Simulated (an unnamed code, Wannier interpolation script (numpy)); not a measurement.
# TePb: cost and accuracy of the Hall conductivities, part 2 of 2

Aim: repeat the whole chain for TePb with tighter settings, and see what each step buys.

unnamed code; LDA, plane waves, spinors with spin–orbit coupling; Wannier interpolation.

So far. Step 8 (The state with spin–orbit coupling, the unnamed code): Against the run before, the free energy moves by -1.5 meV an atom.

## (9) Overlaps and projections

Level of this step: LDA plane-wave DFT on spinors with spin-orbit coupling, PAW potentials; Wannier functions (unnamed code).

The Wannier step is made anew for this run.

Trial orbitals: Te 5s, Te 5p, Pb 6s and Pb 6p (16 spinor functions). The windows are counted from 8.34 eV, midway between the highest filled and the lowest empty state of the run before: outer to 11.1 eV above it, frozen to 1.4 eV.

The input, input.yaml:

```yaml
crystal:
  lattice:
    - [0.0, 3.231, 3.231]
    - [3.231, 0.0, 3.231]
    - [3.231, 3.231, 0.0]
  atoms:
    - { symbol: Te, position: [0.5, 0.5, 0.5] }
    - { symbol: Pb, position: [0.0, 0.0, 0.0] }
kpoints:
  mp_grid: { grid: [7, 7, 7] }
scf:
  occupations: { method: fermi_dirac, width: 0.05 }
  n_extra_bands: 8
  max_iter: 120
hamiltonian:
  xc: lda
magnetization:
  noncollinear: true
  spin_orbit: true
checkpoint:
  read: ck
output:
  wannier:
    kmesh: [5, 5, 5]
    projections:
      - { species: Te, l: s, shell: 5 }
      - { species: Te, l: p, shell: 5 }
      - { species: Pb, l: s, shell: 6 }
      - { species: Pb, l: p, shell: 6 }
    seedname: w
    disentanglement: { window: [-3.88, 19.4], frozen_window: [-3.88, 9.73] }
```

The run is started by

```
> dft run input.yaml --threads 4 --pin off --max-ram 9216MiB --backend cpu --events-out ev --progress --plain --runs-dir out
```

Numbers of over 12 decimals in the logs are rounded to 6 here.

The log of the run:

```text
[...]
Crystal: 2 atoms, lattice volume = 67.459 Å³
Basis set: ecut = 420 eV, 1363 PW (Γ)
Bands: 38, of which v1, the nominal top of the filled ones, is band 30 counted from 1 (29 counted from 0)
Symmetry: 48 space group operations + 48 with time reversal
[...]
k-points: 20 of 343
Projection manifold: j_resolved (fully-relativistic pseudo-atomic orbitals)
[...]
k-point 0: bands = [... 26 lower, 7.3257, 7.3257, 7.3257, 7.3257, 10.8238, 10.8238, 12.9838, 12.9838, ... 4 higher]
  k-point 1: bands = [... 26 lower, 7.3664, 7.3664, 7.5286, 7.5286, 10.2659, 10.2659, 11.9459, 11.9459, ... 4 higher]
  k-point 2: bands = [... 26 lower, 7.4973, 7.4973, 7.9182, 7.9182, 9.2559, 9.2559, 10.5969, 10.5969, ... 4 higher]
  k-point 19: bands = [... 26 lower, 4.9724, 4.9724, 7.6383, 7.6383, 10.0281, 10.0281, 12.9872, 12.9872, ... 4 higher]
[key lines of the parts left out:]
SCF converged after 3 iterations
Magnetization: |M| = 0.0000 μB,  M = (+0.0000, +0.0000, +0.0000) μB
Free energy (F): -18469.598033 eV
Fermi energy:    8.379099 eV
```

It took 11 s on 4 threads of AMD EPYC 7R13 (Zen 3), shared host; peak memory 0.92 GiB; 35 s of CPU time.

The run warns that some states missed the solver's threshold; the test on the path below shows whether that reached the model.

The run wrote the overlaps, projections and energies for the next step.

## (10) Sums over the zone

The script again builds its own model from the overlaps and sums it.

The input, berry.in:

```
seed = w
model = projections
fermi_energy = 8.33581
temperature = 300
threads = 4
meshes = 25 25 25  55 55 55  85 85 85
reduce_mesh = true
outer_window = -3.88 16.48
frozen_window = -3.88 10.20
subspace_iterations = 15
spread_steps = 150
start = atomic
broadening = 0.2
bands_file = bands.tsv
path = 0 0 0  0.5 0 0.5  0.625 0.25 0.625  0.375 0.375 0.75  0 0 0  0.5 0.5 0.5
check_window = 1.58
```

The run is started by

```
> python berry.py berry.in
```

The log of the run:

```text
Wannier interpolation of Berry-phase quantities

 bands 50, functions 16, k-points 125 (5 5 5), neighbours 8
 states in the outer window: 18 to 26; frozen: 10 to 14
 subspace: Omega_I = 28.5397 A^2 after 14 iterations; least singular value of the projections 5.20e-01; spread descent 16 steps; share on the trial orbitals 0.9987
 total spread 39.7667 A^2
   n      centre (A)                     spread (A^2)
   1    3.2310    3.2310    3.2310     1.3881
   2    3.2310    3.2310    3.2310     1.3881
   3    3.2310    3.2310    3.2310     2.3738
   4    3.2310    3.2310    3.2310     2.3738
   5    3.2310    3.2310    3.2310     2.3738
   6    3.2310    3.2310    3.2310     2.3738
[...]
sums are averaged over 96 operations of the point group (48 with time reversal)

 bands on the path within 1.58 eV of the Fermi level: miss against the run's own, r.m.s. 14.0 meV, largest 57 meV (456 levels)
 model ready after 2 s

 anomalous Hall conductivity at the Fermi level (S/cm)
   mesh            T = 0: yz          zx          xy    |  T: yz          zx          xy       seconds   points summed
   25   25   25          0.0         0.0         0.0  |         0.0         0.0         0.0       2.2     15625
   55   55   55          0.0         0.0         0.0  |         0.0         0.0         0.0       1.0      7000
   85   85   85          0.0         0.0         0.0  |         0.0         0.0         0.0       2.5     20625
 mesh 25 25 25: spin Hall z:xy x:yz y:zx     194.3     194.3     194.3; orbital     -16.7     -16.7     -16.7; Nernst   0.000   0.000   0.000
 mesh 55 55 55: spin Hall z:xy x:yz y:zx     200.0     200.0     200.0; orbital     -20.6     -20.6     -20.6; Nernst   0.000   0.000   0.000
 mesh 85 85 85: spin Hall z:xy x:yz y:zx     198.0     198.0     198.0; orbital     -19.3     -19.3     -19.3; Nernst   0.000   0.000   0.000
 largest part removed by the averaging on the shifted mesh 25 25 25 (noise of model and mesh): ahc 0, shc 7, ohc 10

 at the Fermi level, T = 300 K: states below 10.000, density of states 0.013 /eV a cell
[...]
plasma energies xx yy zz (eV):    0.235    0.235    0.235
[...]
spin Hall conductivity ((hbar/e) S/cm); rows current, columns field
   x         0.0        0.0        0.0
             0.0        0.0      198.0
             0.0     -198.0        0.0
   y         0.0        0.0     -198.0
             0.0        0.0        0.0
           198.0        0.0        0.0
   z         0.0      198.0        0.0
          -198.0        0.0        0.0
             0.0        0.0        0.0
 orbital (atom-centred) Hall conductivity ((hbar/e) S/cm); rows current, columns field
   x         0.0        0.0        0.0
             0.0        0.0      -19.3
             0.0       19.3        0.0
   y         0.0        0.0       19.3
             0.0        0.0        0.0
           -19.3        0.0        0.0
   z         0.0      -19.3        0.0
            19.3        0.0        0.0
             0.0        0.0        0.0
[...]
done after 8 s
```

It took 8.5 s on 4 threads; peak memory 0.24 GiB.

The model follows the run's bands within 1.58 eV of the Fermi energy to 14 meV r.m.s. and 57 meV at worst, inside the 50 and 400 meV that were set as limits.

On the meshes from coarse to fine the spin Hall component z:xy at 300 K reads 194, 200 and 198 (hbar/e) S/cm. The last step changes it by about 1 %, so at the Fermi energy the sum has settled for this model.

## (11) Trends

```
                             run  spin Hall conductivity ((hbar/e) S/cm)  miss along the path near the Fermi energy, r.m.s. (eV)  core-minutes
420 eV, SCF 6×6×6, Wannier 4×4×4                                     205                                                  0.0194           1.4
420 eV, SCF 7×7×7, Wannier 5×5×5                                     198                                                  0.0140           1.7
```

The runs together, line z:xy. Table of spin Hall conductivity, z:xy by shift of the Fermi energy, zero at the neutral filling; values in (hbar/e) S/cm:

```
shift of the Fermi energy (eV)  420 eV, SCF 6×6×6, Wannier 4×4×4  420 eV, SCF 7×7×7, Wannier 5×5×5
                          -1.4                               447                               443
                          -1.2                               463                               457
                          -1.0                               436                               426
                          -0.8                               438                               414
                          -0.6                               413                               392
                          -0.4                               350                               341
                          -0.2                               228                               228
                           0.0                               205                               198
                           0.2                               145                               145
                           0.4                               120                               120
                           0.6                               144                               144
                           0.8                               193                               194
                           1.0                               216                               213
                           1.2                               216                               209
                           1.4                               216                               201
```

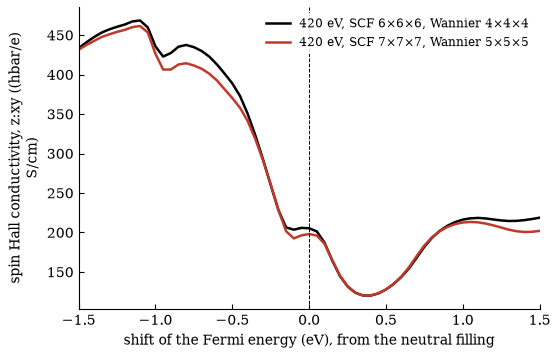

Spin Hall conductivity, z:xy against shift of the Fermi energy.

## (12) Results

- spin Hall conductivity z:xy, 420 eV, SCF 6×6×6, Wannier 4×4×4: 205 (hbar/e) S/cm
- spin Hall conductivity z:xy, 420 eV, SCF 7×7×7, Wannier 5×5×5: 198 (hbar/e) S/cm

What this shows: Runs whose values don't stand are left out. From the first to the last of the runs compared the spin Hall conductivity goes from 205 to 198 (hbar/e) S/cm, at 1.2 times the cost; the last two runs agree within 4 %. Only the intrinsic part is computed; wherever there are carriers, scattering adds side-jump and skew parts of either sign.

[Logs and program files are shortened in this print: banners, set-up blocks, solver, clock and traceback lines can be left out without a mark of their own.]

[Logs are printed without paths, hosts, clocks, repeated set-up lines and the standing remarks that a program may print on its own settings, such as how far it seeks lower states.]

[Hosts, paths, dates, database ids (printed as entryN), source tags and the programs' standing remarks are cut or masked in the printed files.]

[Where a cell is said to come from a database of computed structures, the database is the Materials Project.]

[Lattice constants of own cells that a recipe calls measured were typed without a cited source.]
